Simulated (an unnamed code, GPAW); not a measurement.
# Second-order optical response of RbS3I (model structure)

Wanted: χ(2) of RbS3I (model structure) below and across the gap. The cell was made here by substitution or stacking, whether or not such a phase is known. It was built so: All K replaced by Rb and O replaced by S in the R3m structure of KIO3. The cell is first relaxed with the unnamed code.

Method: DFT, RPBE, plane-wave PAW (GPAW data sets), scalar-relativistic, independent-particle second-harmonic generation, in GPAW 26.7.0.

## Step 1: The structure

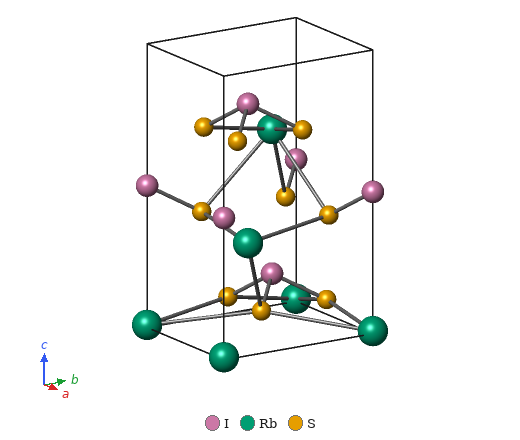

The starting structure, seen slightly off an axis (iodine pink, rubidium teal, sulfur orange). This picture shows the conventional cell, with its axes. Bonds to atoms that aren't drawn are left out. Some periodic images of atoms are drawn too.

## Step 2: Relaxation

Spectra hang on bond lengths, so the cell is first brought to its minimum.

This step: DFT, RPBE, plane-wave PAW, default files, scalar-relativistic, relaxation (unnamed code).

input.yaml reads:

```yaml
crystal:
  lattice:
    - [3.877722, 2.23880384, 3.23131267]
    - [-3.877722, 2.23880384, 3.23131267]
    - [0.0, -4.47760768, 3.23131267]
  atoms:
    - { symbol: I, position: [0.5, 0.5, 0.5] }
    - { symbol: Rb, position: [0.0093, 0.0093, 0.0093] }
    - { symbol: S, position: [0.1072, 0.5442, 0.5442] }
    - { symbol: S, position: [0.5442, 0.5442, 0.1072] }
    - { symbol: S, position: [0.5442, 0.1072, 0.5442] }
kpoints:
  mp_grid: { grid: [4, 4, 4] }
scf:
  occupations: { method: fermi_dirac, width: 0.05 }
hamiltonian:
  xc: rpbe
output:
  forces: true
  stress: true
relax:
  f_tol: 0.02
  max_steps: 50
  cell: {}
```

The run is started by

```bash
> dft run input.yaml --threads 1 --pin off --max-ram 4096MiB --backend cpu --events-out ev --progress --plain --runs-dir out
```

Numbers of over 12 decimals in the logs are rounded to 6 here.

Log:

```text
Engine: dft, aarch64-unknown-linux-gnu
Pseudopotentials: kind: paw
Pseudopotential: I, paw, valence charge 17, recommended cutoff 420 eV (normal), I.paw
Pseudopotential: Rb, paw, valence charge 9, recommended cutoff 420 eV (normal), Rb.paw
Pseudopotential: S, paw, valence charge 6, recommended cutoff 420 eV (normal), S.paw
Functional definition: RPBE
  parameter kappa = 0.804
[...]
cell:  # Å, volume = 209.8200 Å³
    - [3.780791, 2.182841, 4.237316]
    - [-3.780791, 2.182841, 4.237316]
    - [3.424041397707239e-17, -4.365682, 4.237316]
  atoms:
    - { symbol: I, position: [0.479385, 0.479385, 0.479385] }
    - { symbol: Rb, position: [-0.012468, -0.012468, -0.012468] }
    - { symbol: S, position: [0.080001, 0.578991, 0.578991] }
    - { symbol: S, position: [0.578991, 0.578991, 0.080001] }
    - { symbol: S, position: [0.578991, 0.080001, 0.578991] }
[key lines of the parts left out:]
SCF converged after 9 iterations
Free energy (F): -13512.828669 eV
Fermi energy:    2.205859 eV
P = ⅓ Tr σ = 0.0032 GPa (0.032 kbar)
```

It took 73 s on 1 thread of Arm Neoverse V2, shared host; peak memory 0.41 GiB.

The steps of the relaxation:

```tsv
step	energy less that of the first step (eV)	largest force component (eV/Å)	pressure (GPa)	volume (Å³)
1	0.0000	2.6860	6.97	168.32
2	-0.7191	0.1510	0.38	179.40
3	-0.7859	0.2058	0.18	184.80
4	-0.8398	0.0291	0.13	191.24
5	-0.8727	0.0993	0.16	195.15
6	-0.8895	0.1071	0.10	197.57
7	-0.8919	0.0319	0.02	197.16
8	-0.8922	0.0110	-0.02	196.62
9*	-0.9122	0.0123	0.15	196.62
10	-0.9241	0.0884	0.19	200.18
11	-0.9323	0.0886	0.02	206.81
12	-0.9333	0.0350	0.03	209.83
13	-0.9334	0.0011	0.00	209.82
14*	-0.9340	0.0012	0.00	209.82
```

Relaxation steps marked * repeat the geometry before them on a plane-wave basis chosen anew for their cell, so energy and pressure can jump there.

Forces are held to the 6 operations that the run works with; a distortion that breaks them can't arise in this run.

```tsv
cell as run	before	after	change
a (Å)	5.522	6.084	+10.2 %
b (Å)	5.522	6.084	+10.2 %
c (Å)	5.522	6.084	+10.2 %
α (°)	89.22	76.84	-13.9 %
β (°)	89.22	76.84	-13.9 %
γ (°)	89.22	76.84	-13.9 %
volume (Å³/atom)	33.66	41.96	+24.7 %
```

The atoms that moved most (Å, as changes of fractional coordinates times the final cell):

```tsv
atom	dx	dy	dz	length
S4	0.000	0.271	0.180	0.325
S5	0.234	-0.135	0.180	0.325
S3	-0.234	-0.135	0.180	0.325
Rb2	0.000	0.000	-0.277	0.277
I1	0.000	0.000	-0.262	0.262
```

The relaxed structure:

```cif
data_structure
_symmetry_space_group_name_H-M 'P 1'
_symmetry_Int_Tables_number 1
_cell_length_a 6.0839
_cell_length_b 6.0839
_cell_length_c 6.0839
_cell_angle_alpha 76.843
_cell_angle_beta 76.843
_cell_angle_gamma 76.843
_cell_volume 209.82
loop_
_atom_site_label
_atom_site_type_symbol
_atom_site_fract_x
_atom_site_fract_y
_atom_site_fract_z
_atom_site_occupancy
I1 I 0.47938 0.47938 0.47938 1
Rb2 Rb 0.98753 0.98753 0.98753 1
S3 S 0.08000 0.57899 0.57899 1
S4 S 0.57899 0.57899 0.08000 1
S5 S 0.57899 0.08000 0.57899 1
```

The relaxation ends with a largest force component of 0.0012 eV/Å and a pressure of 0.00 GPa.

## Step 3: Ground state

The self-consistent density comes first; it also tells whether there is a gap, which decides the occupations and the need for a Drude term.

This step: DFT, RPBE, plane-wave PAW (GPAW data sets), scalar-relativistic, ground state (GPAW 26.7.0).

gs.py reads:

```python
from ase import Atoms
from ase.dft.bandgap import bandgap
from gpaw import GPAW, PW, FermiDirac

atoms = Atoms(['I', 'Rb', 'S', 'S', 'S'],
              cell=[[3.78079118, 2.18284081, 4.23731599],
                    [-3.78079118, 2.18284081, 4.23731599],
                    [0.00000000, -4.36568161, 4.23731599]],
              scaled_positions=[[0.47938464, 0.47938464, 0.47938464],
                                [0.98753239, 0.98753239, 0.98753239],
                                [0.08000068, 0.57899114, 0.57899114],
                                [0.57899114, 0.57899114, 0.08000068],
                                [0.57899114, 0.08000068, 0.57899114]],
              pbc=[True, True, True])
atoms.calc = GPAW(mode=PW(500), xc='RPBE', kpts={'size': (4, 4, 4), 'gamma': True},
                  occupations=FermiDirac(0.05), maxiter=150, txt='gs.txt')
print('energy (eV)', atoms.get_potential_energy())
print('Fermi level (eV)', atoms.calc.get_fermi_level())
print('valence electrons', atoms.calc.get_number_of_electrons())
print('gap (eV)', bandgap(atoms.calc, output=None)[0])
print('direct gap (eV)', bandgap(atoms.calc, direct=True, output=None)[0])
atoms.calc.write('gs.gpw')
```

The run is started by

```bash
> OMP_NUM_THREADS=1 python gs.py
```

Log:

```text
__  _  _
 | _ |_)|_||  |
 |__||  | ||/\| - 26.7.0

Versions:
  Python: 3.12.14
  ASE:    3.29.0
  Numpy:  2.5.5
  Scipy:  1.18.1
  Libxc:  7.0.0

Input parameters:
  mode=PW(ecut=500.0),
  kpts=MonkhorstPack(size=(4, 4, 4), gamma=True),
  maxiter=150,
  occupations=Occupations(name='fermi-dirac', width=0.05, fixmagmom=False),
  xc=XC(name='RPBE')

Diagonalizing LCAO Hamiltonian
Converting LCAO to pw mode

[...]
|          9 |        -4.228 |     2.000 |
|         10 |        -3.916 |     2.000 |
[...]
|         19 |         3.651 |     0.000 |
|         20 |         4.631 |     0.000 |

Gap: 1.020 eV
Transition (v -> c):
  (s=0, k=23, n=16, [0.50, 0.50, 0.50]) -> (s=0, k=23, n=17, [0.50, 0.50, 0.50])
No difference between direct/indirect transitions

--- standard output ---
energy (eV) -13.318005
Fermi level (eV) 1.193647
valence electrons 34.0
gap (eV) 1.019798
direct gap (eV) 1.019798
[key lines of the parts left out:]
Converged in 9 steps
Free energy:     -13.318006
dipole moment: (0.000000, 0.000000, 27.293904)  # |e|*Ang
```

Numbers from this step:

- energy: -13.32 eV
- Fermi energy: 1.194 eV
- gap on the k-mesh: 1.020 eV
- direct gap on the mesh: 1.020 eV
- electrons: 34

There is a gap, 1.02 eV on this mesh (points off the mesh can give less).

## Step 4: Momentum matrix elements

Second-order sums need momentum matrix elements between all pairs of bands on a mesh that isn't folded by the point group.

This step: DFT, RPBE, plane-wave PAW (GPAW data sets), scalar-relativistic, bands at fixed density, momentum matrix elements (GPAW 26.7.0).

nlo.py reads:

```python
from ase.dft.bandgap import bandgap
from gpaw import GPAW, FermiDirac
from gpaw.nlopt.matrixel import make_nlodata

calc = GPAW('gs.gpw').fixed_density(kpts={'size': (4, 4, 4), 'gamma': True}, nbands=42, convergence={'bands': 36},
                                    occupations=FermiDirac(0.001), symmetry={'point_group': False, 'time_reversal': True}, txt='nlo.txt')
print('gap (eV)', bandgap(calc, output=None)[0])
print('direct gap (eV)', bandgap(calc, direct=True, output=None)[0])
print('top band over the Fermi level (eV)', min(calc.get_eigenvalues(kpt=k)[35] for k in range(len(calc.get_ibz_k_points()))) - calc.get_fermi_level())
calc.write('nlo.gpw', mode='all')
make_nlodata('nlo.gpw', ni=0, nf=36).write('mml.npz')
```

The run is started by

```bash
> OMP_NUM_THREADS=1 python nlo.py
```

Log:

```text
Diagonalizing LCAO Hamiltonian
Converting LCAO to pw mode
convergence criteria:
- Maximum integral of absolute [eigenst]ate change: 4e-08 eV^2 / valence electron
maximum number of iterations: 150

SCF iterations
|iter     |      energy | eigst |  dens |
|iter:   1||             | +2.85 |       |
|iter:   2||             | +1.46 |       |
|iter:   3||             | +0.58 |       |
[...]
|iter:  14||             | -6.71 |       |
|iter:  15||             | -7.26 |       |
|iter:  16||             | -7.62c|       |
SCF steps: 16
  __  _  _
 | _ |_)|_||  |
[...]
Versions:
  Python: 3.12.14
  ASE:    3.29.0
  Numpy:  2.5.5
  Scipy:  1.18.1
  Libxc:  7.0.0

Input parameters:
  mode=PW(ecut=500.0),
  convergence={'bands': 36},
  gpts=array([32, 32, 32]),
  kpts=MonkhorstPack(size=(4, 4, 4), gamma=True),
  maxiter=150,
  nbands=42,
  occupations=Occupations(name='fermi-dirac', width=0.001, fixmagmom=False),
  parallel={},
  symmetry=Symmetry(point_group=False),
  xc=XC(name='RPBE')

--- standard output ---
gap (eV) 1.019798
direct gap (eV) 1.019798
top band over the Fermi level (eV) 9.686509
Calculating momentum matrix elements for spin channel 0.
```

## Step 5: Second-harmonic generation

The second-order response, which needs sums over three bands.

This step: DFT, RPBE, plane-wave PAW (GPAW data sets), scalar-relativistic, independent-particle second-harmonic generation (GPAW 26.7.0).

shg.py reads:

```python
import numpy as np
from gpaw.mpi import world
from gpaw.nlopt.basic import NLOData
from gpaw.nlopt.shg import get_shg

nlodata = NLOData.load('mml.npz', comm=world)
w = np.linspace(0.05, 6, 121)
for pol in ['xxy', 'xxz', 'zxx', 'zzz']:
    x = get_shg(nlodata, freqs=w, eta=0.1, pol=pol, eshift=0.5, gauge='lg', out_name=f'shg_{pol}.npy')
    np.savetxt(f'shg_{pol}.txt', np.c_[w, x[1].real * 1e12, x[1].imag * 1e12], fmt='%.5g', header='eV, Re and Im chi(2) in pm/V')
```

The run is started by

```bash
> OMP_NUM_THREADS=1 python shg.py
```

Log:

```text

--- standard output ---
Calculating SHG spectrum (in 1 cores).
Calculation in the lg gauge for element xxy.

Calculating SHG spectrum (in 1 cores).
Calculation in the lg gauge for element xxz.

Calculating SHG spectrum (in 1 cores).
Calculation in the lg gauge for element zxx.

Calculating SHG spectrum (in 1 cores).
Calculation in the lg gauge for element zzz.
```

This step gave:

| Item | Value |
| --- | --- |
| largest chi(2) component at low energy | 63.09 pm/V |
| largest chi(2) at a resonance | 331.3 pm/V |

Sum at mesh points, not converged in k. The |χ(2)(−2ω;ω,ω)| by pump photon energy:

```tsv
pump photon energy (eV)	xxy (pm/V)	xxz (pm/V)	zxx (pm/V)	zzz (pm/V)
0.5	73.2	47.0	18.0	19.9
1.0	133	94.2	98.4	36.9
1.5	231	38.0	18.9	61.8
2.0	250	37.7	3.40	67.4
2.5	164	69.4	38.0	43.4
3.0	137	57.0	97.7	60.5
3.5	226	68.5	69.4	96.9
4.0	51.7	43.8	183	41.4
4.5	44.3	17.3	119	26.1
5.0	30.2	6.78	55.5	25.0
5.5	19.3	4.27	15.7	3.59
6.0	24.8	4.36	26.9	14.4
```

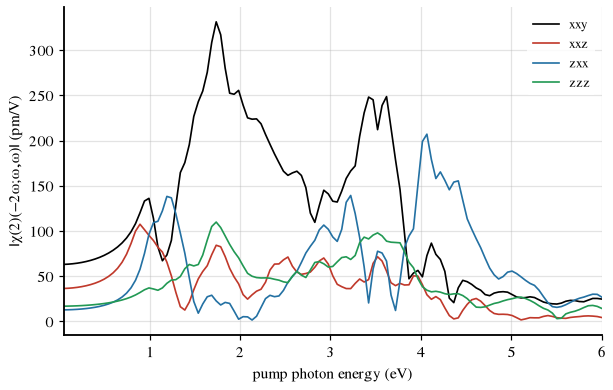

|χ(2)(−2ω;ω,ω)|, plotted against pump photon energy.

## Step 6: Summary of results

* largest chi(2) component at low energy (second-harmonic generation, xxy, scissors 0.5 eV): 63.1 pm/V

The largest component at low energy is 63.1 pm/V with a scissors shift of 0.5 eV; the highest resonance of the components run reaches 331 pm/V on the program's fine grid, a height that hangs on mesh and broadening. Heights and fine structure depend on the k-mesh and the broadening typed. These are independent-particle sums without local fields or excitons; the scissors shift is typed, and χ(2) falls as the gap grows. Far below the gap xxz and zxx should agree (Kleinman symmetry); they don't here, so these values are doubtful. Spin-orbit coupling is left out although heavy atoms are present. Second-order sums converge slowly in k, and this mesh is coarse, so single components can be off by a large factor. Besides steps told in other documents, this task had 2 runs with a known fault of program or setting; those not told in a step above aren't shown.

[Machine, clock and banner lines and Python warnings are left out of the logs.]

[Logs are printed without paths, hosts, clocks, repeated set-up lines and the standing remarks that a program may print on its own settings, such as how far it seeks lower states.]

[Hosts, paths, dates, database ids (printed as entryN), source tags and the programs' standing remarks are cut or masked in the printed files.]
